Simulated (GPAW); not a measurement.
Mg2Si (Fm-3m), treated twice.

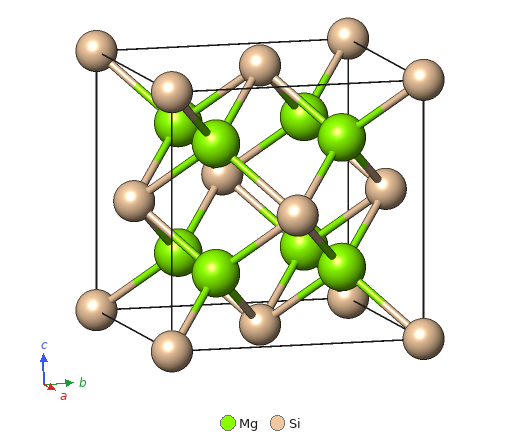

The structure (magnesium green, silicon light orange). Some periodic images of atoms are drawn too.

```xyz
3
Lattice="0.0000 3.1750 3.1750 3.1750 0.0000 3.1750 3.1750 3.1750 0.0000" Properties=species:S:1:pos:R:3 pbc="T T T"
Mg    1.5875    1.5875    1.5875
Mg    4.7625    4.7625    4.7625
Si    0.0000    0.0000    0.0000
```

The cell and positions come from the Crystallography Open Database and are kept as given unless a step says otherwise.

The first (GPAW, G0W0 on PBE, PAW, 4×4×4 mesh, 267 bands, screening to 150 eV, Godby-Needs plasmon pole) moved the gap on the mesh from 0.20 eV to 0.60 eV.

What gap does the second give (GPAW, G0W0 on PBE, PAW, 4×4×4 mesh, 267 bands, screening to 150 eV, multipole)?

0.62 eV, that is +0.02 eV from the first. These two treatments agree here; that need not hold for other pole counts or grids.

These stock PAW sets were not made for GW.

In the G0W0 run levels were corrected at 2 k points alone, so a gap called «on the mesh» is the least over those, and an edge elsewhere would be missed.

Wall times in the study that this comes from, which may hold more runs than are used here (GPAW, PBE, Mg2Si, 3 atoms, k-mesh 4×4×4, cutoff 450 eV), all on 4 MPI ranks of Arm Neoverse N1, shared host:

| run | bands | screening cutoff | frequencies | wall time |
| --- | --- | --- | --- | --- |
| states at fixed density | 277 | – | – | 16 s |
| G0W0 | 267 | 150 eV | plasmon pole | 2.9 min |
| G0W0 | 267 | 150 eV | – | 5.9 min |

Each time is that of one step. Some steps read the files of earlier runs, which need not all be listed here.

[Paths, hosts, dates, memory and timing lines, banners, echoed tables and standing remarks are left out of the program output.]

[Logs are printed without paths, hosts, clocks, repeated set-up lines and the standing remarks that a program may print on its own settings, such as how far it seeks lower states.]

[Runs of the session that timed out or met a known fault of the program may be left out.]

[Hosts, paths, dates, database ids (printed as entryN), source tags and the programs' standing remarks are cut or masked in the printed files.]
